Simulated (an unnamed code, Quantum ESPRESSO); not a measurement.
# Zn (P6_3/mmc): electron–phonon coupling with Quantum ESPRESSO, part 3 of 5

Each step names its level of theory.

So far, highest frequency, solved or plainly interpolated (cm⁻¹): step 4 (second program, linear response: Fermi–Dirac smearing of …) 195. The relaxed cell has a = 2.620, c = 5.204 Å (conventional setting).

**5. Deformation potentials: PseudoDojo files, cutoff 1142.88 eV, Fermi–Dirac smearing of 0.1 eV**

The exported deformation potentials allow the same Gaussian double-delta sums that other programs print.

This step: DFT PBE, scalar-relativistic, plane waves, PseudoDojo norm-conserving pseudopotentials (unnamed code).

File input.yaml:

```yaml
crystal:
  lattice:
    - [2.6204719222, 0.0, 0.0]
    - [-1.3102359611, 2.2693952545, 0.0]
    - [0.0, 0.0, 5.2037330355]
  atoms:
    - { symbol: Zn, position: [0.3333333333, 0.6666666667, 0.25] }
    - { symbol: Zn, position: [0.6666666667, 0.3333333333, 0.75] }
kpoints:
  mp_grid: { grid: [10, 10, 4] }
hamiltonian:
  xc: pbe
  pseudopotentials: { kind: nc, accuracy: standard }
scf:
  occupations: { method: fermi_dirac, width: 0.1 }
  n_extra_bands: 14
output:
  eigenvalues: true
basis:
  ecutwfc: 1142.878
phonons:
  method: dfpt
  qmesh: [2, 2, 1]
  temperatures: { t_max: 1000, t_step: 50 }
  qpath:
    path:
      - [[0.0, 0.0, 0.0], [0.5, 0.0, 0.0], [0.33333333, 0.33333333, 0.0], [0.0, 0.0, 0.0], [0.0, 0.0, 0.5], [0.5, 0.0, 0.5], [0.33333333, 0.33333333, 0.5], [0.0, 0.0, 0.5]]
      - [[0.5, 0.0, 0.5], [0.5, 0.0, 0.0]]
      - [[0.33333333, 0.33333333, 0.5], [0.33333333, 0.33333333, 0.0]]
    npoints: 10
  electron_phonon_deformation_potentials: { window_half_width: 2.5 }
```

Command:

```
$ dft run input.yaml --threads 4 --pin off --max-ram 8192MiB --backend cpu --events-out ev --progress --plain --runs-dir out
```

Numbers of over 12 decimals in the logs are rounded to 6 here.

The log of the run:

```text
Warning: basis.ecutwfc = 1142.878 eV is below the records' recommended 1142.878222 eV, and the density's cutoff is lower with it unless basis.ecutrho_ratio is high enough to keep the records' density cutoff: compare with a run at a higher cutoff
[...]
Crystal: 2 atoms, lattice volume = 30.946 Å³
Basis set: ecut = 1142.878 eV, 2687 PW (Γ), exchange–correlation on 60×60×120 points (8 copies of the dense FFT grid, shifted against one another)
Bands: 34, of which v1, the nominal top of the filled ones, is band 20 counted from 1 (19 counted from 0)
Symmetry: 24 space group operations
k-points: 42 of 400
[...]
SCF iter   1: F=—  HF=-11376.870062 eV  |F-HF|=—  |Δ(HF+E_count)|=         —  Δρ=4.95e-2  dr2=6.92e-1  ethr=3.10e-3  ⟨swp⟩=5.3  Hψ=5935  notcnv=0  defer=140
[...]
SCF iter  10: F=-11376.666123 eV  HF=-11376.666123 eV  |F-HF|=1.82e-12  |Δ(HF+E_count)|=  1.64e-11  Δρ=1.09e-7  dr2=1.70e-12  ethr=1.00e-12  ⟨swp⟩=11.6  Hψ=7814  notcnv=0
SCF 1 converged in 10 iterations: F = -11376.666123 eV  dr2 = 1.70e-12
NSCF: frozen V_eff on 42 k-points
WARN: eigensolver did not converge (k=10): 1 band(s) unlocked after 20 sweeps at ethr=2.93e-12 eV (storage-precision floor; scheduled 1.00e-12 eV) (lowest unlocked band 33, counted from 0; max residual 5.32e-5 eV among the unlocked bands, 5.32e-5 eV over every band; other slots of this pass that fall short are told together in one closing line; warning suppressed until the next SCF loop or pass starts)
[...]
DFPT response loops at q = (0, 0, 0) (fractional): preconditioner auto → Kerker (q_TF=auto, 2.848 Å⁻¹) (partly filled bands, converged f_vac=0.000); β = 1.00, the filter's whole step (`scf.mixing.beta` (0.50) is not read by the response loops under this deck's `scf.mixing.preconditioner`; to damp them name `kerker` or `kerker_dos`, under which they read `scf.mixing.beta`, and type it under 1.00, their step now; both keys bind the ground state too); Anderson in place of MSR1; while a model of the screening serves, it and β = 1 on shorter waves in the place of filter and β
[...]
SCF converged after 10 iterations
Free energy (F): -11376.666123 eV
[...]
Internal energy: -11376.650031 eV  (E = F + TS)
E sigma→0 (E₀):  -11376.658077 eV
Entropy (-TS):   -0.016091 eV (-8.046 meV/atom)
Fermi energy:    14.386975 eV
[...]
--- Band table (eV; the first three rows and the last of 42) ---
  k-point 0: bands = [... 16 lower, 7.4697, 7.6127, 7.6127, 10.8159, 10.8673, 25.9061, 29.7660, 33.1644, ... 10 higher]
  k-point 1: bands = [... 16 lower, 7.4947, 7.5953, 7.5953, 8.3954, 14.0732, 22.3653, 33.4896, 33.4896, ... 10 higher]
  k-point 2: bands = [... 16 lower, 7.5487, 7.5487, 7.5487, 7.5487, 17.9607, 17.9607, 34.2961, 34.2961, ... 10 higher]
  k-point 41: bands = [... 16 lower, 7.5846, 7.5846, 14.5155, 14.5155, 17.4937, 17.4937, 17.8949, 17.8949, ... 10 higher]
--- Phonons (Γ-DFPT): 2 representative perturbations + reference (Σ response iterations 9) ---
  ASR residual: 7.725e-4 → 0.000e0 eV/Å²; symmetrization residual: 4.155e-14 eV/Å²
  ASR residual per site (eV/Å²): 7.73e-4 7.73e-4
  Γ frequencies (cm⁻¹): 0.00 0.00 0.00 59.76 59.76 93.67
--- Phonons (arbitrary-q DFPT): 2 irreducible q on the 2×2×1 mesh ---
  q = [0.0000, 0.0000, 0.0000] (star 1, of the zone-centre solve; hermiticity 2.69e-14, symmetrization 3.26e-14): 0.00 0.00 0.00 59.76 59.76 93.67
  q = [0.0000, -0.5000, 0.0000] (star 3, 3 solved perturbations in 279 linear systems a pass and spin channel, the states on 93 of 400 k-point pairs; hermiticity 2.05e-12, symmetrization 8.07e-14): 42.28 53.80 122.56 122.85 216.68 225.66
  sum rule: each row above includes the acoustic sum rule's correction from the zone centre's row sums; it moved no ω² by more than (1.79 cm⁻¹)²
  mesh force constants: q→R imaginary residual 1.88e-18; ASR residual 7.725e-4 → 0.000e0 eV/Å²; symmetrization residual 3.553e-15 eV/Å²
  interpolated dispersion: 93 rows × 6 modes
  density of states and harmonic sums: on the 28×28×12 q-mesh, interpolated from the force constants of a 2×2×1 supercell (no non-analytic term)
  largest difference from the sums on the solved wave vectors: F 1.39e-1 eV, S 2.03e-4 and C_V 6.46e-5 eV/K
  zero-point energy: 0.043332 eV/cell   skipped modes (ω ≤ 0): 3   left out of the sums: 5.31e-5 of the cell's modes: C_V's classical limit lies that fraction below 3 k_B per atom; for a crystal, a wire or a layer, F and S can be off by more, and a phonons.interpolated_qmesh denser along its periods is the remedy for the sampling
Electron–phonon deformation potentials of 2 wavevectors written to <dir>
```

Wall time 51 s (4 threads of Arm Neoverse V1, shared host); peak memory 2.5 GiB.

This step gave:

```
zero point energy                                                              : 0.04333 eV/cell
share of imaginary modes in the plain interpolation between solved wavevectors : 0
highest frequency, solved or plainly interpolated                              : 225.7 cm⁻¹
Debye temperature (second moment)                                              : 244 K
```

Allen's double-delta sum on the run's k mesh, delta = exp(-(x/sigma)^2)/(sigma sqrt(pi)); at the zone centre the sum is no linewidth. Double-delta sums:

```tsv
q1	q2	q3	star	mode	omega (meV)	lambda_q, sigma 0.05 eV	lambda_q, sigma 0.1 eV	lambda_q, sigma 0.2 eV	lambda_q, sigma 0.3 eV	lambda_q, sigma 0.4 eV	half width at sigma 0.2 (meV)	<D²> at sigma 0.2 ((eV/Å)²)	nesting at sigma 0.2 (1/eV²)
0	0	0	1	1	0	-	-	-	-	-	3.19e-12	4.59e-11	0.6926
0	0	0	1	2	0	-	-	-	-	-	3.19e-12	4.59e-11	0.6926
0	0	0	1	3	0	-	-	-	-	-	3.19e-12	4.59e-11	0.6926
0	0	0	1	4	7.409	5.59e-4	0.04922	0.1172	0.1085	0.08804	0.005514	0.07928	0.6926
0	0	0	1	5	7.409	5.59e-4	0.04922	0.1172	0.1085	0.08804	0.005514	0.07928	0.6926
0	0	0	1	6	11.61	2.14e-6	0.06131	1.128	1.187	0.891	0.1304	1.875	0.6926
0	-0.5	0	3	1	5.242	5.14e-26	1.17e-13	6.40e-4	0.03792	0.1711	1.51e-5	0.002488	0.06029
0	-0.5	0	3	2	6.67	7.52e-26	2.49e-14	1.35e-4	0.006974	0.02722	5.16e-6	8.53e-4	0.06029
0	-0.5	0	3	3	15.2	5.88e-9	0.002519	0.02246	0.02489	0.02016	0.004445	0.7341	0.06029
0	-0.5	0	3	4	15.23	5.80e-8	0.001239	0.002999	0.002548	0.001876	5.96e-4	0.0985	0.06029
0	-0.5	0	3	5	26.86	3.21e-7	0.006848	0.01659	0.01459	0.01256	0.01026	1.695	0.06029
0	-0.5	0	3	6	27.98	1.22e-8	9.82e-4	0.007327	0.008576	0.009064	0.004916	0.8119	0.06029
```

Mean over the q mesh without its centre; few wavevectors enter, so none of the widths can be taken as converged. The coupling constant λ, lambda by Gaussian width:

```tsv
Gaussian width (eV)	coupling constant λ, lambda
0.050	4.0e-7
0.100	0.0116
0.200	0.0502
0.300	0.0955
0.400	0.242
```

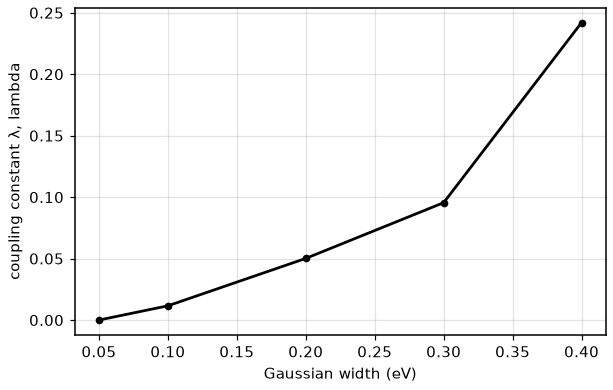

Coupling constant λ, lambda, plotted against Gaussian width.

Among the solved wavevectors the lowest mode, translations apart, is 42.3 cm⁻¹, so these are real on this k mesh.

(Continued in part 4 of 5.)

[Logs are printed without paths, hosts, clocks, repeated set-up lines and the standing remarks that a program may print on its own settings, such as how far it seeks lower states.]

[Hosts, paths, dates, database ids (printed as entryN), source tags and the programs' standing remarks are cut or masked in the printed files.]

[This study's Quantum ESPRESSO runs used version 7.5.]
